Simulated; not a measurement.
# YbAs (Fm-3m): phonon-mediated transition temperature

Aim: the phonon-mediated transition temperature of YbAs (Fm-3m) at ambient pressure, over a range of μ*. The cell shown first is a relaxed one, from steps not shown here.

Method: DFT PBE, scalar-relativistic, plane waves, PAW.

### Step 1. The cell after earlier relaxation steps

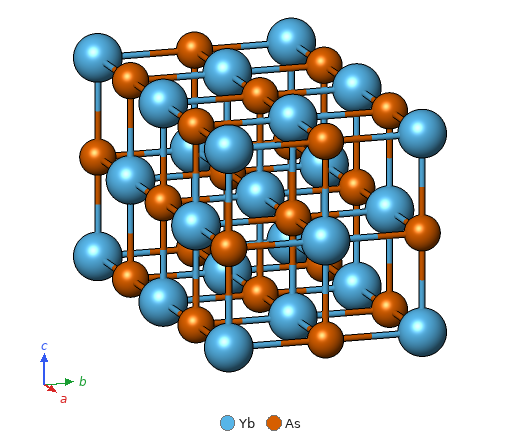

The cell as given, slightly off an axis (ytterbium blue, arsenic orange). 2×1×1 cells are drawn. This picture shows the conventional cell, with its axes. Some periodic images of atoms are drawn too.

### Step 2. Coupling and resistivity: q 2×2×2, k 6×6×6, scattering 12×12×12

The run that gives the couplings also evaluates McMillan's and Allen and Dynes's formulas and, where asked, the Eliashberg equations, over a range of μ*.

The input, input.yaml:

```yaml
crystal:
  lattice:
    - [0.0, 2.9027676133, 2.9027676133]
    - [2.9027676133, 0.0, 2.9027676133]
    - [2.9027676133, 2.9027676133, 0.0]
  atoms:
    - { symbol: Yb, position: [0.0, 0.0, 0.0] }
    - { symbol: As, position: [0.5, 0.5, 0.5] }
kpoints:
  mp_grid: { grid: [6, 6, 6] }
hamiltonian:
  xc: pbe
scf:
  occupations: { method: methfessel_paxton, width: 0.2 }
output:
  eigenvalues: true
phonons:
  method: dfpt
  qmesh: [2, 2, 2]
  temperatures: { t_max: 1000, t_step: 50 }
  qpath:
    path:
      - [[0.0, 0.0, 0.0], [0.5, 0.0, 0.5], [0.625, 0.25, 0.625]]
      - [[0.375, 0.375, 0.75], [0.0, 0.0, 0.0], [0.5, 0.5, 0.5], [0.5, 0.25, 0.75], [0.5, 0.0, 0.5]]
    npoints: 10
  electrical_resistivity:
    mesh: [12, 12, 12]
    temperatures: [20.0, 50.0, 80.0, 100.0, 150.0, 200.0, 273.0, 300.0, 400.0, 500.0, 600.0, 800.0]
  superconductivity: { mesh: [12, 12, 12] }
```

Command:

```bash
> dft run input.yaml --threads 4 --pin off --max-ram 10240MiB --backend cpu --events-out ev --progress --plain --runs-dir out
```

Numbers of over 12 decimals in the logs are rounded to 6 here.

What it wrote:

```text
Engine: dft, aarch64-unknown-linux-gnu
Pseudopotentials: kind: paw
Pseudopotential: Yb, paw, valence charge 24, recommended cutoff 420 eV (normal), Yb.paw
Pseudopotential: As, paw, valence charge 15, recommended cutoff 420 eV (normal), As.paw
Functional definition: PBE
  parameter kappa = 0.804
  parameter beta = 0.066725
  exchange = pbe_x(kappa = kappa, mu = beta*pi^2/3)
  correlation = pbe_c(beta = beta)
Crystal: 2 atoms, lattice volume = 48.918 Å³
Basis set: ecut = 420 eV, 941 PW (Γ), exchange–correlation on 60×60×60 points (8 copies of the dense FFT grid, shifted against one another)
Bands: 24, of which v1, the nominal top of the filled ones, is band 20 counted from 1 (19 counted from 0)
Symmetry: 48 space group operations
k-points: 16 of 216
Non-local potential: Yb, projectors of the file, l = 0: 3, l = 1: 2, l = 2: 2, l = 3: 3
Non-local potential: As, projectors of the file, l = 0: 2, l = 1: 2, l = 2: 3, l = 3: 1
PAW form: soft (Blöchl's): semilocal exchange-correlation on the pseudo side does not see the compensation charge
PAW one-centre angular grid: Yb, 590 points (default); XC on 64 Gauss nodes
PAW one-centre angular grid: As, 590 points (default); XC on 64 Gauss nodes
Initial density: superposition of atomic densities (chi_scale 0.1, normalization cell)
Initial wavefunctions: pseudopotential atomic-orbital guess
Functional: x = pbe(κ = 0.804, μ = 0.219515), c = pbe(β = 0.066725)
SCF iter   1: F=—  HF=-18654.157614 eV  |F-HF|=—  |Δ(HF+E_count)|=         —  Δρ=1.15e-1  dr2=6.91e0  ethr=3.10e-3  ⟨swp⟩=4.6  Hψ=1515  notcnv=0
preconditioner: auto → Kerker (q_TF=auto, 2.627 Å⁻¹)  [metal: Δε(μ)=0.082 eV  Ē_g=10.360 eV  σ=0.200 eV  W_gap=0.32  n_scr=14 (ndim 8)  ℏωp=27.6 eV  f_vac=0.000  D(μ)=21.09/eV (n_scr^D=536)]
SCF iter   2: F=—  HF=-18653.531234 eV  |F-HF|=—  |Δ(HF+E_count)|=   6.26e-1  S|Δr|=    0.00e0  Δρ=4.62e-2  dr2=1.34e0  ethr=3.10e-3  ⟨swp⟩=2.6  Hψ=710  notcnv=0
SCF iter   3: F=—  HF=-18653.390917 eV  |F-HF|=—  |Δ(HF+E_count)|=   1.40e-1  S|Δr|=    0.00e0  Δρ=1.45e-2  dr2=6.32e-2  ethr=3.10e-3  ⟨swp⟩=2.0  Hψ=559  notcnv=0
SCF iter   4: F=—  HF=-18653.397206 eV  |F-HF|=—  |Δ(HF+E_count)|=   6.29e-3  S|Δr|=    0.00e0  Δρ=8.15e-3  dr2=4.59e-2  ethr=1.62e-4  ⟨swp⟩=2.0  Hψ=699  notcnv=0
SCF iter   5: F=—  HF=-18653.400492 eV  |F-HF|=—  |Δ(HF+E_count)|=   3.29e-3  S|Δr|=    0.00e0  Δρ=8.03e-3  dr2=2.46e-2  ethr=1.18e-4  ⟨swp⟩=2.1  Hψ=486  notcnv=0
SCF iter   6: F=—  HF=-18653.400767 eV  |F-HF|=—  |Δ(HF+E_count)|=   2.75e-4  S|Δr|=    0.00e0  Δρ=9.78e-3  dr2=4.12e-2  ethr=6.30e-5  ⟨swp⟩=1.0  Hψ=504  notcnv=0
SCF iter   7: F=—  HF=-18653.398239 eV  |F-HF|=—  |Δ(HF+E_count)|=   2.53e-3  S|Δr|=    0.00e0  Δρ=5.67e-3  dr2=1.55e-2  ethr=6.30e-5  ⟨swp⟩=2.0  Hψ=641  notcnv=0
SCF iter   8: F=—  HF=-18653.397262 eV  |F-HF|=—  |Δ(HF+E_count)|=   9.77e-4  S|Δr|=    0.00e0  Δρ=2.23e-3  dr2=1.89e-3  ethr=3.97e-5  ⟨swp⟩=1.0  Hψ=384  notcnv=0
SCF iter   9: F=—  HF=-18653.397237 eV  |F-HF|=—  |Δ(HF+E_count)|=   2.48e-5  S|Δr|=    0.00e0  Δρ=1.52e-3  dr2=1.30e-3  ethr=4.85e-6  ⟨swp⟩=2.0  Hψ=513  notcnv=0
SCF iter  10: F=—  HF=-18653.397177 eV  |F-HF|=—  |Δ(HF+E_count)|=   6.04e-5  S|Δr|=    0.00e0  Δρ=9.56e-4  dr2=5.29e-4  ethr=3.35e-6  ⟨swp⟩=1.1  Hψ=388  notcnv=0
[...]
SCF 1 converged in 17 iterations: F = -18653.397143 eV  dr2 = 1.24e-12
  greatest PAW one-centre occupation: 0.999 electrons in one spin orbital (limit 2), on the As atom at site 1 (counted from 0), in its partial waves of l = 2
phonons: the bands overlap, so this run is a metal and interpolates without the dipole-dipole term. If the crystal is really an insulator or semiconductor, its LO-TO splitting is missing
NSCF: frozen V_eff on 16 k-points
NSCF: frozen V_eff on 30 k-points
DFPT response loops at q = (0, 0, 0) (fractional): preconditioner auto → Kerker (q_TF=auto, 2.627 Å⁻¹) (partly filled bands, converged f_vac=0.000); β = 1.00, the filter's whole step (`scf.mixing.beta` (0.50) is not read by the response loops under this deck's `scf.mixing.preconditioner`; to damp them name `kerker` or `kerker_dos`, under which they read `scf.mixing.beta`, and type it under 1.00, their step now; both keys bind the ground state too); Broyden in place of MSR1
NSCF: frozen V_eff on 136 k-points
DFPT response loops at q = (0, 0, -0.5) (fractional): mixed as the last ones told, above
NSCF: frozen V_eff on 92 k-points
DFPT response loops at q = (0, -0.5, -0.5) (fractional): mixed as the last ones told, above
[...]
SCF iter   8: F=—  HF=-18653.397262 eV  |F-HF|=—  |Δ(HF+E_count)|=   9.77e-4  S|Δr|=    0.00e0  Δρ=2.23e-3  dr2=1.89e-3  ethr=3.97e-5  ⟨swp⟩=1.0  Hψ=384  notcnv=0
SCF iter   9: F=—  HF=-18653.397237 eV  |F-HF|=—  |Δ(HF+E_count)|=   2.48e-5  S|Δr|=    0.00e0  Δρ=1.52e-3  dr2=1.30e-3  ethr=4.85e-6  ⟨swp⟩=2.0  Hψ=513  notcnv=0
SCF iter  10: F=—  HF=-18653.397177 eV  |F-HF|=—  |Δ(HF+E_count)|=   6.04e-5  S|Δr|=    0.00e0  Δρ=9.56e-4  dr2=5.29e-4  ethr=3.35e-6  ⟨swp⟩=1.1  Hψ=388  notcnv=0
SCF iter  11: F=—  HF=-18653.397146 eV  |F-HF|=—  |Δ(HF+E_count)|=   3.05e-5  S|Δr|=    0.00e0  Δρ=3.50e-4  dr2=6.99e-5  ethr=1.36e-6  ⟨swp⟩=1.5  Hψ=408  notcnv=0
SCF iter  12: F=—  HF=-18653.397144 eV  |F-HF|=—  |Δ(HF+E_count)|=   2.82e-6  S|Δr|=    0.00e0  Δρ=4.20e-5  dr2=1.04e-6  ethr=1.79e-7  ⟨swp⟩=1.9  Hψ=488  notcnv=0
SCF iter  13: F=—  HF=-18653.397143 eV  |F-HF|=—  |Δ(HF+E_count)|=   2.29e-7  S|Δr|=    0.00e0  Δρ=4.61e-6  dr2=8.40e-9  ethr=2.68e-9  ⟨swp⟩=2.1  Hψ=633  notcnv=0
SCF iter  14: F=—  HF=-18653.397143 eV  |F-HF|=—  |Δ(HF+E_count)|=   9.65e-9  S|Δr|=    0.00e0  Δρ=2.50e-6  dr2=4.42e-9  ethr=2.15e-11  ⟨swp⟩=3.1  Hψ=843  notcnv=0
SCF iter  15: F=—  HF=-18653.397143 eV  |F-HF|=—  |Δ(HF+E_count)|=  1.82e-10  S|Δr|=    0.00e0  Δρ=5.09e-7  dr2=7.11e-11  ethr=1.13e-11  ⟨swp⟩=2.8  Hψ=648  notcnv=0
SCF iter  16: F=—  HF=-18653.397143 eV  |F-HF|=—  |Δ(HF+E_count)|=  3.64e-12  S|Δr|=    0.00e0  Δρ=1.22e-7  dr2=4.89e-12  ethr=1.00e-12  ⟨swp⟩=3.0  Hψ=1524  notcnv=0
SCF iter  17: F=-18653.397143 eV  HF=-18653.397143 eV  |F-HF|=3.64e-12  |Δ(HF+E_count)|=    0.00e0  S|Δr|=    0.00e0  Δρ=5.41e-8  dr2=1.23e-12  ethr=1.00e-12  ⟨swp⟩=3.1  Hψ=888  notcnv=0
SCF 2 converged in 17 iterations: F = -18653.397143 eV  dr2 = 1.23e-12
NSCF: frozen V_eff on 16 k-points
NSCF: frozen V_eff on 16 k-points
[...]
SCF converged after 17 iterations
Stability not checked: this state was not tested for a lower state beside it, because cold or Methfessel-Paxton smearing, or corrected tetrahedra, fill the levels in a way that the test cannot read (fill_not_monotonic; see scf.lower_state_search)
[...]
300.00      1.2540e1              no      1.2540e1      1.2540e1      1.2540e1        1.3873e1          1.2450e1
    400.00      1.7095e1              no      1.7095e1      1.7095e1      1.7095e1        1.8954e1          1.6962e1
    500.00      2.1776e1              no      2.1776e1      2.1776e1      2.1776e1        2.4184e1          2.1591e1
    600.00      2.6637e1              no      2.6637e1      2.6637e1      2.6637e1        2.9619e1          2.6381e1
    800.00      3.7035e1              no      3.7035e1      3.7035e1      3.7035e1        4.1242e1          3.6593e1
  mean free path at 20 K (of a tensor a third of its trace): 2668 nm by what each carries, 2116 by the Fermi surface alone
  Hall coefficient in a weak field at 20 K (a third of the trace): 2.685e-10 m³/C (how far it moves between the two finest meshes is not known); by each state's relaxation time: 2.734e-10 m³/C; by a constant relaxation time: 2.129e-10 m³/C
  mean free path at 50 K (of a tensor a third of its trace): 143 nm by what each carries, 116 by the Fermi surface alone
  Hall coefficient in a weak field at 50 K (a third of the trace): 2.838e-10 m³/C (how far it moves between the two finest meshes is not known); by each state's relaxation time: 2.751e-10 m³/C; by a constant relaxation time: 2.130e-10 m³/C
  mean free path at 80 K (of a tensor a third of its trace): 48.3 nm by what each carries, 42.0 by the Fermi surface alone
  Hall coefficient in a weak field at 80 K (a third of the trace): 2.661e-10 m³/C (how far it moves between the two finest meshes is not known); by each state's relaxation time: 2.570e-10 m³/C; by a constant relaxation time: 2.135e-10 m³/C
  mean free path at 100 K (of a tensor a third of its trace): 32.5 nm by what each carries, 28.9 by the Fermi surface alone
  Hall coefficient in a weak field at 100 K (a third of the trace): 2.589e-10 m³/C (how far it moves between the two finest meshes is not known); by each state's relaxation time: 2.500e-10 m³/C; by a constant relaxation time: 2.140e-10 m³/C
  mean free path at 150 K (of a tensor a third of its trace): 18.1 nm by what each carries, 16.5 by the Fermi surface alone
  Hall coefficient in a weak field at 150 K (a third of the trace): 2.525e-10 m³/C (how far it moves between the two finest meshes is not known); by each state's relaxation time: 2.436e-10 m³/C; by a constant relaxation time: 2.158e-10 m³/C
  mean free path at 200 K (of a tensor a third of its trace): 12.8 nm by what each carries, 11.7 by the Fermi surface alone
  Hall coefficient in a weak field at 200 K (a third of the trace): 2.521e-10 m³/C (how far it moves between the two finest meshes is not known); by each state's relaxation time: 2.433e-10 m³/C; by a constant relaxation time: 2.182e-10 m³/C
  mean free path at 273 K (of a tensor a third of its trace): 9.10 nm by what each carries, 8.26 by the Fermi surface alone
  Hall coefficient in a weak field at 273 K (a third of the trace): 2.551e-10 m³/C (how far it moves between the two finest meshes is not known); by each state's relaxation time: 2.465e-10 m³/C; by a constant relaxation time: 2.230e-10 m³/C
  mean free path at 300 K (of a tensor a third of its trace): 8.25 nm by what each carries, 7.46 by the Fermi surface alone
  Hall coefficient in a weak field at 300 K (a third of the trace): 2.569e-10 m³/C (how far it moves between the two finest meshes is not known); by each state's relaxation time: 2.484e-10 m³/C; by a constant relaxation time: 2.251e-10 m³/C
  mean free path at 400 K (of a tensor a third of its trace): 6.16 nm by what each carries, 5.47 by the Fermi surface alone
  Hall coefficient in a weak field at 400 K (a third of the trace): 2.667e-10 m³/C (how far it moves between the two finest meshes is not known); by each state's relaxation time: 2.584e-10 m³/C; by a constant relaxation time: 2.354e-10 m³/C
  mean free path at 500 K (of a tensor a third of its trace): 4.98 nm by what each carries, 4.30 by the Fermi surface alone
  Hall coefficient in a weak field at 500 K (a third of the trace): 2.815e-10 m³/C (how far it moves between the two finest meshes is not known); by each state's relaxation time: 2.736e-10 m³/C; by a constant relaxation time: 2.494e-10 m³/C
  mean free path at 600 K (of a tensor a third of its trace): 4.23 nm by what each carries, 3.51 by the Fermi surface alone
  Hall coefficient in a weak field at 600 K (a third of the trace): 3.019e-10 m³/C (how far it moves between the two finest meshes is not known); by each state's relaxation time: 2.944e-10 m³/C; by a constant relaxation time: 2.666e-10 m³/C
  mean free path at 800 K (of a tensor a third of its trace): 3.38 nm by what each carries, 2.53 by the Fermi surface alone
  Hall coefficient in a weak field at 800 K (a third of the trace): 3.595e-10 m³/C (how far it moves between the two finest meshes is not known); by each state's relaxation time: 3.528e-10 m³/C; by a constant relaxation time: 3.087e-10 m³/C
  the resistivity times a path that all electrons share, by the Fermi surface of the deck's mesh alone (a third of the trace): 9.355e-16 Ω·m²
  not converged in the mesh (λ; λ_tr; the resistivity at 20 K by 10.39 %; the resistivity at 50 K by 17.96 %; the resistivity at 80 K by 20.69 %; the resistivity at 100 K by 21.27 %; the resistivity at 150 K by 21.78 %; the resistivity at 200 K by 21.94 %; the resistivity at 273 K by 21.98 %; the resistivity at 300 K by 21.95 %; the resistivity at 400 K by 21.77 %; the resistivity at 500 K by 21.59 %; the resistivity [...]
  vibrations of 8 cells: unjudged by the run; compare a larger repeat
  the changes of the potential over all sites missed a rigid shift's by 0.00 % (the site terms' by 0.04 %)
--- Superconductivity: potentials and phonons of a 2×2×2 supercell ---
           mesh         λ    ħω_log (meV)  μ* declared at (meV)
       12×12×12    0.1599          12.901               15.109
          6×6×6    0.1163          13.050               15.071
          3×3×3    0.0598          12.967               14.574
  λ by the species' shares of the modes' patterns: Yb 0.0724, As 0.0875
  with the Fermi level up to 20.6 meV (the hardest mode) off, states and modes as they are: density of states 1.6742 to 1.9114 /eV of one spin and cell, λ 0.1545 to 0.1648
  transition temperature on the deck's mesh (K), isotropic and anisotropic, restricted to the Fermi surface (FSR) and over the full bandwidth (FBW), and the last with the density of states resolved in a narrower window:
        μ*   McMillan   Allen–Dynes      iso. FSR      iso. FBW    aniso. FSR    aniso. FBW  narrow window
      0.08      0.000         0.000    none_found    none_found    none_found    none_found     none_found
      0.10      0.000         0.000    none_found    none_found    none_found    none_found     none_found
      0.12      0.000         0.000    none_found    none_found    none_found    none_found     none_found
      0.13      0.000         0.000    none_found    none_found    none_found    none_found     none_found
      0.14      0.000         0.000    none_found    none_found    none_found    none_found     none_found
      0.16          -             -    none_found    none_found    none_found    none_found     none_found
      0.20          -             -    none_found    none_found    none_found    none_found     none_found
  none_found: no transition down to 0.1 K
  isotope coefficients −∂ln Tc/∂ln M under μ* = 0.13, the force constants as they are, of the isotropic transitions restricted to the Fermi surface and over the full bandwidth: Yb - and -, As - and -
  not converged in the mesh (λ): between neighbouring meshes, the two finest first, λ moves by 27.28 % and 48.59 % and the anisotropic transition temperature over the full bandwidth at μ* = 0.13 by nothing (neither mesh has one) and nothing (neither mesh has one); converged means that the two finest part by at most 2.00 % and 5.00 %
  vibrations of 8 cells: unjudged by the run; compare a larger repeat
  the changes of the potential over all sites missed a rigid shift's by 0.00 % (the site terms' by 0.04 %)
[key lines of the parts left out:]
Free energy (F): -18653.397143 eV
Fermi energy:    11.499686 eV
```

Wall time 88 s (4 threads of Arm Neoverse V2, shared host); peak memory 1.9 GiB.

This step gave:

```
volume per atom                                                                : 24.46 Å³
metallic on mesh                                                               : yes
gap on the k-mesh                                                              : 0 eV
zero point energy                                                              : 0.04239 eV/cell
share of imaginary modes in the plain interpolation between solved wavevectors : 0
highest frequency, solved or plainly interpolated                              : 166.2 cm⁻¹
Debye temperature (second moment)                                              : 224 K
resistivity at 300 K                                                           : 12.54 μΩ cm
coupling constant λ                                                            : 0.1599
density of states at the Fermi level                                           : 1.773 states/eV a spin and cell
log mean phonon energy ħω_log                                                  : 12.9 meV
transport coupling constant λ_tr                                               : 0.1858, 0.1858, 0.1858 (xx, yy, zz)
Drude plasma energy                                                            : 3.996, 3.996, 3.996 eV (xx, yy, zz)
resistivity times mean free path                                               : 9.355, 9.355, 9.355 × 10⁻¹⁶ Ω m² (xx, yy, zz)
second-moment phonon energy ħω₂                                                : 15.11 meV
coupling λ by branch                                                           : 0.029, 0.0236, 0.02, 0.0379, 0.0281, 0.0214 (branches by rank of frequency)
```

An empty cell: under 1 mK by a formula, or no transition down to the floor of the Eliashberg search. Transition temperatures:

```csv
μ*,McMillan Tc (K),Allen–Dynes Tc (K)
0.08,-,-
0.1,-,-
0.12,-,-
0.13,-,-
0.14,-,-
0.16,-,-
0.2,-,-
```

(Part 1 of 2 ends here.)

[Logs are printed without paths, hosts, clocks, repeated set-up lines and the standing remarks that a program may print on its own settings, such as how far it seeks lower states.]

[Hosts, paths, dates, database ids (printed as entryN), source tags and the programs' standing remarks are cut or masked in the printed files.]
